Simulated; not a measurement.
# The substitutional impurity Lu_Zn in ZnCl2 (I-42d) at charge +1

Wanted: the geometry of Lu_Zn at charge +1 in ZnCl2 (I-42d), and the states that it brings. We take a cell of 72 host atoms with 1 Zn taken out and 1 Lu put in.

Program: an electronic-structure code. Level of theory: plane-wave PAW DFT, PBEsol; relaxation and single points of a defect supercell at fixed charge in a uniform background. Results are calculated unless marked as measured.

### 1. The starting structure

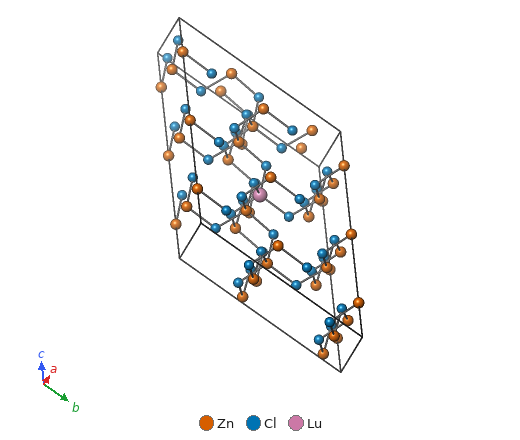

Start, viewed slightly off an axis; zinc orange, chlorine blue, lutetium pink. Bonds to atoms that aren't drawn are left out. Some periodic images of atoms are drawn too.

The cell holds 72 atoms: 23 Zn, 48 Cl and 1 Lu. Cell: a = 12.697 Å, b = 12.697 Å, c = 19.045 Å, α = 127.7°, β = 127.7°, γ = 77.2°. It derives from ZnCl2 (space group I-42d). Nearest the centre at fractional (0.375, 0.625, 0.500): Lu25 at 0.00 Å, Cl28 at 2.27 Å, Cl63 at 2.27 Å, Cl11 at 2.27 Å, Cl30 at 2.27 Å, Zn50 at 3.74 Å, Zn26 at 3.74 Å, Zn62 at 3.74 Å. The cell carries charge +1.

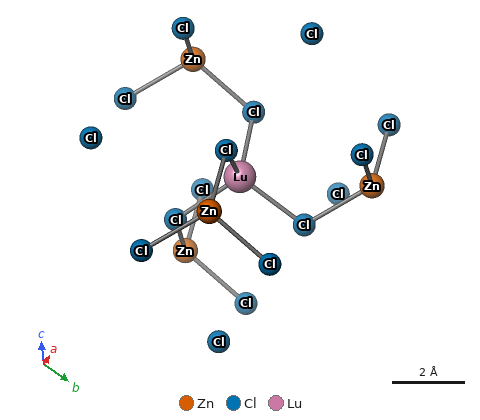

The atoms within 5 Å of the centre. Bonds to atoms that aren't drawn are left out.

Screening for the image-charge correction: ε∞ = (2.95, 2.95, 3.06), ε0 = (4.67, 4.67, 6.19), computed on the host (DFPT, PBEsol).

The cell's shortest repeat is 12.7 Å.

### 2. Geometry, PBEsol

Each atom starts 0.03 Å or so off its site in a random direction. Forces are taken at one point at (¼, ¼, ¼). The cell holds 1 electron fewer than the neutral one, with a uniform background that keeps it neutral on the whole.

The input, qp1.relax/input.yaml:

```yaml
crystal:
  lattice:
    - [-5.59994507, 5.59994507, 9.92403999]
    - [5.59994507, -5.59994507, 9.92403999]
    - [8.3999176, 8.3999176, -14.88605998]
  atoms:
    - { symbol: Zn, position: [0.375, 0.125, 0.16666667] }
    - { symbol: Zn, position: [0.0, 0.0, 0.0] }
    - { symbol: Cl, position: [0.05164245, 0.0625, 0.1594283] }
    - { symbol: Cl, position: [0.4375, 0.17664245, 0.32609497] }
    - { symbol: Cl, position: [0.1875, 0.44835755, 0.00723837] }
    - { symbol: Cl, position: [0.32335755, 0.3125, 0.17390503] }
    - { symbol: Zn, position: [0.375, 0.125, 0.5] }
    - { symbol: Zn, position: [0.0, 0.0, 0.33333333] }
    - { symbol: Cl, position: [0.05164245, 0.0625, 0.49276163] }
    - { symbol: Cl, position: [0.4375, 0.17664245, 0.6594283] }
    - { symbol: Cl, position: [0.1875, 0.44835755, 0.3405717] }
    - { symbol: Cl, position: [0.32335755, 0.3125, 0.50723837] }
    - { symbol: Zn, position: [0.375, 0.125, 0.83333333] }
    - { symbol: Zn, position: [0.0, 0.0, 0.66666667] }
    - { symbol: Cl, position: [0.05164245, 0.0625, 0.82609497] }
    - { symbol: Cl, position: [0.4375, 0.17664245, 0.99276163] }
    - { symbol: Cl, position: [0.1875, 0.44835755, 0.67390503] }
    - { symbol: Cl, position: [0.32335755, 0.3125, 0.8405717] }
    - { symbol: Zn, position: [0.375, 0.625, 0.16666667] }
    - { symbol: Zn, position: [0.0, 0.5, 0.0] }
    - { symbol: Cl, position: [0.05164245, 0.5625, 0.1594283] }
    - { symbol: Cl, position: [0.4375, 0.67664245, 0.32609497] }
    - { symbol: Cl, position: [0.1875, 0.94835755, 0.00723837] }
    - { symbol: Cl, position: [0.32335755, 0.8125, 0.17390503] }
    - { symbol: Lu, position: [0.375, 0.625, 0.5] }
    - { symbol: Zn, position: [0.0, 0.5, 0.33333333] }
    - { symbol: Cl, position: [0.05164245, 0.5625, 0.49276163] }
    - { symbol: Cl, position: [0.4375, 0.67664245, 0.6594283] }
    - { symbol: Cl, position: [0.1875, 0.94835755, 0.3405717] }
    - { symbol: Cl, position: [0.32335755, 0.8125, 0.50723837] }
    - { symbol: Zn, position: [0.375, 0.625, 0.83333333] }
    - { symbol: Zn, position: [0.0, 0.5, 0.66666667] }
    - { symbol: Cl, position: [0.05164245, 0.5625, 0.82609497] }
    - { symbol: Cl, position: [0.4375, 0.67664245, 0.99276163] }
    - { symbol: Cl, position: [0.1875, 0.94835755, 0.67390503] }
    - { symbol: Cl, position: [0.32335755, 0.8125, 0.8405717] }
    - { symbol: Zn, position: [0.875, 0.125, 0.16666667] }
    - { symbol: Zn, position: [0.5, 0.0, 0.0] }
    - { symbol: Cl, position: [0.55164245, 0.0625, 0.1594283] }
    - { symbol: Cl, position: [0.9375, 0.17664245, 0.32609497] }
    - { symbol: Cl, position: [0.6875, 0.44835755, 0.00723837] }
    - { symbol: Cl, position: [0.82335755, 0.3125, 0.17390503] }
    - { symbol: Zn, position: [0.875, 0.125, 0.5] }
    - { symbol: Zn, position: [0.5, 0.0, 0.33333333] }
    - { symbol: Cl, position: [0.55164245, 0.0625, 0.49276163] }
    - { symbol: Cl, position: [0.9375, 0.17664245, 0.6594283] }
    - { symbol: Cl, position: [0.6875, 0.44835755, 0.3405717] }
    - { symbol: Cl, position: [0.82335755, 0.3125, 0.50723837] }
    - { symbol: Zn, position: [0.875, 0.125, 0.83333333] }
    - { symbol: Zn, position: [0.5, 0.0, 0.66666667] }
    - { symbol: Cl, position: [0.55164245, 0.0625, 0.82609497] }
    - { symbol: Cl, position: [0.9375, 0.17664245, 0.99276163] }
    - { symbol: Cl, position: [0.6875, 0.44835755, 0.67390503] }
    - { symbol: Cl, position: [0.82335755, 0.3125, 0.8405717] }
    - { symbol: Zn, position: [0.875, 0.625, 0.16666667] }
    - { symbol: Zn, position: [0.5, 0.5, 0.0] }
    - { symbol: Cl, position: [0.55164245, 0.5625, 0.1594283] }
    - { symbol: Cl, position: [0.9375, 0.67664245, 0.32609497] }
    - { symbol: Cl, position: [0.6875, 0.94835755, 0.00723837] }
    - { symbol: Cl, position: [0.82335755, 0.8125, 0.17390503] }
    - { symbol: Zn, position: [0.875, 0.625, 0.5] }
    - { symbol: Zn, position: [0.5, 0.5, 0.33333333] }
    - { symbol: Cl, position: [0.55164245, 0.5625, 0.49276163] }
    - { symbol: Cl, position: [0.9375, 0.67664245, 0.6594283] }
    - { symbol: Cl, position: [0.6875, 0.94835755, 0.3405717] }
    - { symbol: Cl, position: [0.82335755, 0.8125, 0.50723837] }
    - { symbol: Zn, position: [0.875, 0.625, 0.83333333] }
    - { symbol: Zn, position: [0.5, 0.5, 0.66666667] }
    - { symbol: Cl, position: [0.55164245, 0.5625, 0.82609497] }
    - { symbol: Cl, position: [0.9375, 0.67664245, 0.99276163] }
    - { symbol: Cl, position: [0.6875, 0.94835755, 0.67390503] }
    - { symbol: Cl, position: [0.82335755, 0.8125, 0.8405717] }
  host:
    repeats: [2, 2, 3]
    atoms:
      - { symbol: Zn, position: [0.75, 0.25, 0.5] }
      - { symbol: Zn, position: [0.0, 0.0, 0.0] }
      - { symbol: Cl, position: [0.1032849, 0.125, 0.4782849] }
      - { symbol: Cl, position: [0.875, 0.3532849, 0.9782849] }
      - { symbol: Cl, position: [0.375, 0.8967151, 0.0217151] }
      - { symbol: Cl, position: [0.6467151, 0.625, 0.5217151] }
total_charge: 1
basis:
  ecutwfc: 420
  xc_grid: 2
hamiltonian:
  xc: pbesol
kpoints:
  mp_grid: { grid: [1, 1, 1], shift: [0.25, 0.25, 0.25] }
scf:
  occupations: { method: fixed }
  max_iter: 100
output:
  forces: true
  charged_corrections:
    epsilon: [2.95, 2.95, 3.06]
    static_epsilon: [4.67, 4.67, 6.19]
    defect_position: [0.375, 0.625, 0.5]
relax:
  f_tol: 0.02
  max_steps: 80
  random_displacement: { amplitude: 0.03, seed: 6409 }
checkpoint:
  write: "../qp1.relax.run"
  compress: false
  write_wavefunctions: true
  write_every: 100000
```

Command:

```sh
$ dft run input.yaml --threads 4 --pin off --max-ram 6594MiB --backend cpu --events-out ev --progress --plain --runs-dir out
```

Numbers of over 12 decimals in the logs are rounded to 6 here.

The program printed:

```text
[... repeated set-up lines and file paths are left out, and long positions are rounded to six places ...]
Engine: dft, aarch64-unknown-linux-gnu
Pseudopotentials: kind: paw
Pseudopotential: Zn, paw, valence charge 12, recommended cutoff 420 eV (normal), Zn.paw
Pseudopotential: Cl, paw, valence charge 7, recommended cutoff 420 eV (normal), Cl.paw
Pseudopotential: Lu, paw, valence charge 25, recommended cutoff 420 eV (normal), Lu.paw
Functional definition: PBEsol
  exchange = pbesol_x
  correlation = pbesol_c
Crystal: 72 atoms, lattice volume = 1867.271 Å³
Basis set: ecut = 420 eV, 36509 PW (Γ), exchange–correlation on 180×180×256 points (8 copies of the dense FFT grid, shifted against one another)
Bands: 390, of which v1, the nominal top of the filled ones, is band 318 counted from 1 (317 counted from 0)
Symmetry: 1 space group operations
k-points: 1
Non-local potential: Zn, projectors of the file, l = 0: 2, l = 1: 2, l = 2: 3, l = 3: 1
Non-local potential: Cl, projectors of the file, l = 0: 2, l = 1: 2, l = 2: 2
Non-local potential: Lu, projectors of the file, l = 0: 3, l = 1: 2, l = 2: 2, l = 3: 3
PAW form: soft (Blöchl's): semilocal exchange-correlation on the pseudo side does not see the compensation charge
PAW frozen core: Zn, regenerated for the run's functional, and the local potential with it (the file was generated under x = pbe(κ = 0.804, μ = 0.219515), c = pbe(β = 0.066725))
PAW frozen core: Cl, regenerated for the run's functional, and the local potential with it (the file was generated under x = pbe(κ = 0.804, μ = 0.219515), c = pbe(β = 0.066725))
PAW frozen core: Lu, regenerated for the run's functional, and the local potential with it (the file was generated under x = pbe(κ = 0.804, μ = 0.219515), c = pbe(β = 0.066725))
PAW one-centre angular grid: Zn, 590 points (default); XC on 64 Gauss nodes
PAW one-centre angular grid: Cl, 110 points (default); XC on 64 Gauss nodes
PAW one-centre angular grid: Lu, 590 points (default); XC on 64 Gauss nodes
Initial density: superposition of atomic densities (neutral atoms scaled as one to the charged cell's electrons: chi_scale 0, normalization atom), corrected by the library's trained network
Initial wavefunctions: pseudopotential atomic-orbital guess
Functional: x = pbesol(κ = 0.804, μ = 0.123457), c = pbesol(β = 0.046)
SCF iter   1: F=—  HF=-141076.914333 eV  |F-HF|=—  |Δ(HF+E_count)|=         —  Δρ=4.69e-3  dr2=6.96e-1  ethr=1.77e-3  ⟨swp⟩=5.0  Hψ=1342  notcnv=0  defer=68
preconditioner: auto → Resta (q_TF=auto, 2.280 Å⁻¹)  ε∞=4.3  [insulator: Δε(μ)=4.160 eV  Ē_g=11.781 eV  n_scr=374 (ndim 8)  ℏωp=21.5 eV  f_vac=0.145  ε∞_Penn≈4.3]
SCF iter   2: F=—  HF=-141076.721684 eV  |F-HF|=—  |Δ(HF+E_count)|=   1.93e-1  Δρ=1.49e-3  dr2=6.90e-2  ethr=1.10e-4  ⟨swp⟩=3.0  Hψ=745  notcnv=0  defer=70
SCF iter   3: F=—  HF=-141076.701166 eV  |F-HF|=—  |Δ(HF+E_count)|=   2.05e-2  Δρ=9.29e-4  dr2=2.13e-2  ethr=1.08e-5  ⟨swp⟩=3.0  Hψ=779  notcnv=0  defer=70
SCF iter   4: F=—  HF=-141076.693634 eV  |F-HF|=—  |Δ(HF+E_count)|=   7.53e-3  Δρ=4.34e-4  dr2=3.41e-3  ethr=3.35e-6  ⟨swp⟩=4.0  Hψ=778  notcnv=0  defer=70
SCF iter   5: F=—  HF=-141076.696600 eV  |F-HF|=—  |Δ(HF+E_count)|=   2.97e-3  Δρ=3.33e-4  dr2=1.37e-3  ethr=5.37e-7  ⟨swp⟩=3.0  Hψ=881  notcnv=0  defer=70
SCF iter   6: F=—  HF=-141076.695957 eV  |F-HF|=—  |Δ(HF+E_count)|=   6.43e-4  Δρ=8.70e-5  dr2=1.45e-4  ethr=2.15e-7  ⟨swp⟩=3.0  Hψ=662  notcnv=0  defer=70
SCF iter   7: F=—  HF=-141076.695975 eV  |F-HF|=—  |Δ(HF+E_count)|=   1.87e-5  Δρ=2.52e-5  dr2=1.77e-5  ethr=2.28e-8  ⟨swp⟩=2.0  Hψ=540  notcnv=0  defer=70
SCF iter   8: F=-141076.696001 eV  HF=-141076.696001 eV  |F-HF|=2.25e-7  |Δ(HF+E_count)|=   2.58e-5  Δρ=1.37e-5  dr2=4.75e-6  ethr=1.57e-9  ⟨swp⟩=4.0  Hψ=1346  notcnv=0
SCF 1 converged in 8 iterations: F = -141076.696001 eV  dr2 = 4.75e-6
  greatest PAW one-centre occupation: 0.998 electrons in one spin orbital (limit 2), on the Lu atom at site 24 (counted from 0), in its partial waves of l = 0
relax step   1: F+E_penalty+E_count = -141076.69600099 eV  Δ(F+E_penalty+E_count) = +0.000e0 eV  max|allowed force component| = 2.110e0 eV/Å  Δτ_max = 0.0000 Å  (8 SCF iters, dr2 threshold 1.00e-5 eV, accepted)
[... the SCF cycles and remarks between the steps are left out from here to the last step ...]
relax step   2: F+E_penalty+E_count = -141078.04463686 eV  Δ(F+E_penalty+E_count) = -1.349e0 eV  max|allowed force component| = 5.290e-1 eV/Å  Δτ_max = 0.1943 Å  (8 SCF iters, dr2 threshold 1.00e-4 eV, accepted)
relax step   3: F+E_penalty+E_count = -141078.13147010 eV  Δ(F+E_penalty+E_count) = -8.683e-2 eV  max|allowed force component| = 2.866e-1 eV/Å  Δτ_max = 0.2000 Å  (9 SCF iters, dr2 threshold 1.75e-5 eV, accepted)
relax step   4: F+E_penalty+E_count = -141078.24671145 eV  Δ(F+E_penalty+E_count) = -1.152e-1 eV  max|allowed force component| = 7.495e-2 eV/Å  Δτ_max = 0.1154 Å  (8 SCF iters, dr2 threshold 5.16e-6 eV, accepted)
SCF iter   1: F=—  HF=-141078.273248 eV  |F-HF|=—  |Δ(HF+E_count)|=         —  Δρ=2.18e-3  dr2=5.00e-2  ethr=7.18e-5  ⟨swp⟩=6.0  Hψ=882  notcnv=0  defer=70
SCF iter   2: F=—  HF=-141078.255576 eV  |F-HF|=—  |Δ(HF+E_count)|=   1.77e-2  Δρ=9.50e-4  dr2=8.20e-3  ethr=7.86e-6  ⟨swp⟩=4.0  Hψ=746  notcnv=0  defer=70
SCF iter   3: F=—  HF=-141078.252861 eV  |F-HF|=—  |Δ(HF+E_count)|=   2.71e-3  Δρ=1.53e-4  dr2=2.85e-4  ethr=1.29e-6  ⟨swp⟩=3.0  Hψ=648  notcnv=0  defer=70
SCF iter   4: F=—  HF=-141078.253065 eV  |F-HF|=—  |Δ(HF+E_count)|=   2.04e-4  Δρ=1.06e-4  dr2=1.47e-4  ethr=4.49e-8  ⟨swp⟩=3.0  Hψ=649  notcnv=0  defer=70
SCF iter   5: F=—  HF=-141078.252970 eV  |F-HF|=—  |Δ(HF+E_count)|=   9.47e-5  Δρ=2.71e-5  dr2=2.56e-5  ethr=2.31e-8  ⟨swp⟩=3.0  Hψ=652  notcnv=0  defer=67
SCF iter   6: F=—  HF=-141078.254364 eV  |F-HF|=—  |Δ(HF+E_count)|=   1.39e-3  Δρ=1.40e-5  dr2=5.23e-6  ethr=4.03e-9  ⟨swp⟩=3.0  Hψ=640  notcnv=0  defer=64
SCF iter   7: F=—  HF=-141078.254363 eV  |F-HF|=—  |Δ(HF+E_count)|=   1.62e-6  Δρ=6.44e-6  dr2=1.49e-6  ethr=8.22e-10  ⟨swp⟩=3.0  Hψ=770  notcnv=0  defer=64
SCF iter   8: F=—  HF=-141078.254363 eV  |F-HF|=—  |Δ(HF+E_count)|=   5.27e-7  Δρ=2.31e-6  dr2=1.91e-7  ethr=2.34e-10  ⟨swp⟩=2.0  Hψ=644  notcnv=0  defer=64
SCF iter   9: F=-141078.254364 eV  HF=-141078.254364 eV  |F-HF|=1.89e-8  |Δ(HF+E_count)|=   1.58e-7  Δρ=6.59e-7  dr2=1.41e-8  ethr=1.57e-11  ⟨swp⟩=4.0  Hψ=1347  notcnv=0
SCF 5 converged in 9 iterations: F = -141078.254364 eV  dr2 = 1.41e-8
relax step   5: F+E_penalty+E_count = -141078.25436357 eV  Δ(F+E_penalty+E_count) = -7.652e-3 eV  max|allowed force component| = 1.649e-2 eV/Å  Δτ_max = 0.0360 Å  (9 SCF iters, accepted)
NSCF: frozen V_eff on 1 k-points
the band table was solved once a step of the walk had ended and its energy, with any forces and stress, was formed, with the checks that follow a solve (1615 applications of the Hamiltonian). They found nothing against the state; [...]
SCF converged after 9 iterations
Free energy (F): -141078.254364 eV
Harris-Foulkes:  -141078.254364 eV  (|F-HF|=1.89e-8)
Internal energy: -141078.254364 eV  (E = F + TS)
E sigma→0 (E₀):  -141078.254364 eV
Fermi energy:    1.228022 eV
--- Per-component energies (eV) ---
  E_band       = -2382.882673
  E_kinetic    = 11121.671705
  E_local      = -76148.927733  (includes V_loc(G=0)·N_el)
  E_nonlocal   = 16200.315869
  E_hartree    = 31206.573795
  E_xc         = -8375.958706
  E_vxc        = -7228.635859  (∫ρ·V_xc dr)
  E_paw        = -79317.172426  (= ΣΔE_a)
  E_vpaw       = -8740.450440  (= ΣTr[D̂ρ^β])
  E_aug_tail   = -0.003892  (compensation charges beyond the density's cutoff)
  E_ewald      = -35788.049046
  E_core_change = 23.296072  (= ΣΔE_core)
  E_smearing   = -0.000000  (= −TS)
  E_closure    = 0.000000  (closes the sum)
  E_deformation_potential = 8.874051  (in the stress; not in F)
  Σ components = -141078.254364   (vs F -141078.254364, Δ=0.00e0)
--- Forces (eV/Å), atoms counted from 1 ---
  atom   1  Zn     0.00470428     0.01101409    -0.00345939
  atom   2  Zn     0.00130617    -0.00064375    -0.00129493
  [... 8 atoms left out ...]
  atom  11  Cl    -0.00402855    -0.00716377     0.00346594
  atom  12  Cl    -0.00811307     0.00065693    -0.00095711
  [... 12 atoms left out ...]
  atom  25  Lu    -0.00446349    -0.00411621    -0.00324355
  atom  26  Zn     0.01422704    -0.00414797     0.01371443
  [... 1 atom left out ...]
  atom  28  Cl     0.00878568     0.00892153     0.00017007
  [... 1 atom left out ...]
  atom  30  Cl     0.00523506    -0.00809303    -0.00384960
  [... 19 atoms left out ...]
  atom  50  Zn     0.00560203     0.01275200    -0.01125267
  [... 11 atoms left out ...]
  atom  62  Zn    -0.00258857    -0.01494973    -0.00752980
  atom  63  Cl    -0.00622040     0.00566243    -0.00145850
  [... 4 atoms left out ...]
  atom  68  Zn    -0.00872826    -0.00039797     0.01111874
  [... 4 atoms left out ...]
  max |Σ_I F_I| component: 7.90e-6 eV/Å
--- Charged-cell corrections in eV (Makov–Payne, q = +1.000 e, ε = [4.670, 4.670, 6.190]) ---
  F (periodic)     = -141078.254364  (uncorrected; the corrections below are reported, never added to it)
  E_corr1          = +0.325132  (monopole, q²α_M/2ε̄L, of the cell on which ε is isotropic)
  F Makov-Payne    = -141077.929231  (F + E_corr1; no measured alignment; for a localised charge, not one spread in a band: unchecked)
  no potential alignment in this run, which stands beside a crystal: run the host's input off dft write-host-input, and read the two finished runs by dft place-levels (neither reads a slab, a wire or a sheet, whose cell leaves a vacuum)
--- Band table (eV) ---
  k-point 0: bands = ["-53.6152", "-24.3943", "-24.3938", "-24.3864", [... 382 left out ...] "9.8256", "9.8962", "9.9486", "9.9898"]
--- Relaxed structure (5 steps of the walk, 5 accepted, 0 SCFs on fresh bases) ---
  F+E_penalty+E_count = -141078.25436357 eV   max|allowed force component| = 1.649e-2 eV/Å
  atoms:
    - { symbol: Zn, position: [0.375297, 0.119283, 0.164900] }
    - { symbol: Zn, position: [0.000166, -0.000881, -0.000989] }
    [... 8 atoms left out ...]
    - { symbol: Cl, position: [0.171578, 0.438641, 0.327687] }
    - { symbol: Cl, position: [0.325847, 0.321334, 0.511734] }
    [... 12 atoms left out ...]
    - { symbol: Lu, position: [0.377143, 0.626743, 0.500625] }
    - { symbol: Zn, position: [-0.023141, 0.493173, 0.321377] }
    [... 1 atom left out ...]
    - { symbol: Cl, position: [0.446829, 0.679902, 0.672848] }
    [... 1 atom left out ...]
    - { symbol: Cl, position: [0.324245, 0.832504, 0.512510] }
    [... 19 atoms left out ...]
    - { symbol: Zn, position: [0.508841, 0.027831, 0.680124] }
    [... 11 atoms left out ...]
    - { symbol: Zn, position: [0.508159, 0.488721, 0.320960] }
    - { symbol: Cl, position: [0.564897, 0.555006, 0.488624] }
    [... 4 atoms left out ...]
    - { symbol: Zn, position: [0.510292, 0.494415, 0.679016] }
    [... 4 atoms left out ...]
```

Elapsed: 3.5 min, on 4 threads of Arm Neoverse V2, shared host; peak memory 4.2 GiB; 13 min of CPU time.

Relaxation path:

```tsv
step	energy less that of the first step (eV)	largest force component (eV/Å)
1	0.0000	2.1103
2	-1.3486	0.5290
3	-1.4355	0.2866
4	-1.5507	0.0750
5	-1.5584	0.0165
```

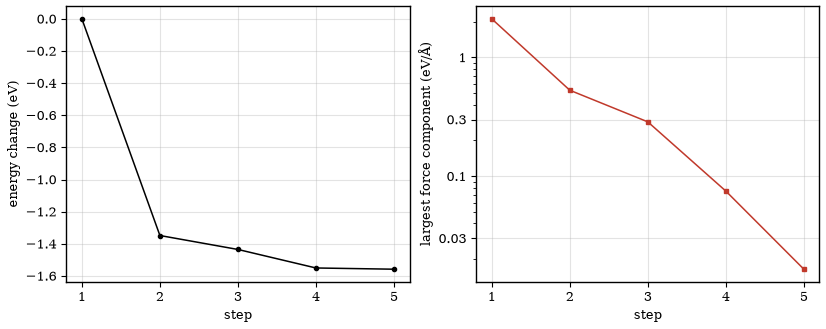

Energy and largest force along the relaxation.

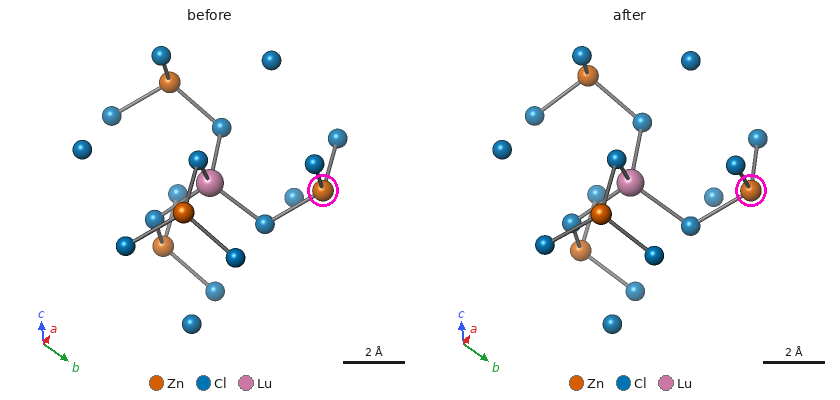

Before and after: the atoms that start within 5 Å of the centre. Zn50, which moves most, is ringed if it is among them. Bonds to atoms that aren't drawn are left out.

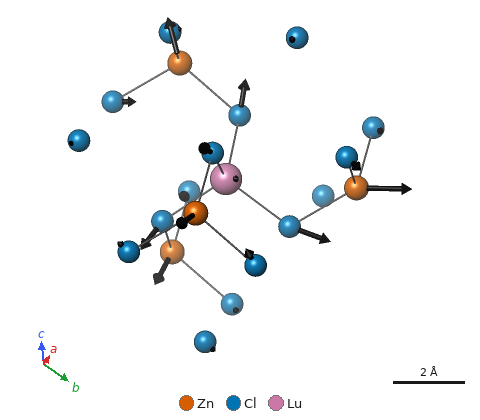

Displacements in the relaxation from the typed sites near the centre, exaggerated; the longest in the cell stands for 0.27 Å. Bonds to atoms that aren't drawn are left out.

The atoms that moved most (Å, from the sites as typed, ahead of the random displacement):

```tsv
atom	dx	dy	dz	length
Zn50	0.220	0.007	0.165	0.275
Zn62	-0.212	0.005	0.154	0.262
Zn68	0.015	0.193	-0.136	0.237
Zn26	-0.009	-0.192	-0.118	0.226
Cl30	0.152	-0.063	0.130	0.209
Cl63	-0.151	0.082	0.120	0.209
Cl28	0.079	0.147	-0.074	0.182
Cl11	-0.073	-0.143	-0.062	0.172
```

The largest force component ends at 0.0165 eV/Å, within the tolerance of 0.02 eV/Å. The energy fell by 1.56 eV, counted from the randomly displaced start.

Neighbours of Lu25 at the end:

```tsv
atom	distance (Å)
Cl28	2.452
Cl30	2.452
Cl63	2.452
Cl11	2.453
Zn62	3.985
Zn26	3.989
Zn68	3.990
Zn50	3.992
```

(Continued in part 2 of 2.)

[Logs are printed without paths, hosts, clocks, repeated set-up lines and the standing remarks that a program may print on its own settings, such as how far it seeks lower states.]

[Hosts, paths, dates, database ids (printed as entryN), source tags and the programs' standing remarks are cut or masked in the printed files.]

[A defect's name tells the site on which it was built; relaxed atoms can leave that site.]

[For some hosts the program warned that the k-mesh of the response run may be too coarse for force constants and the static dielectric constant; such warnings are not shown here.]
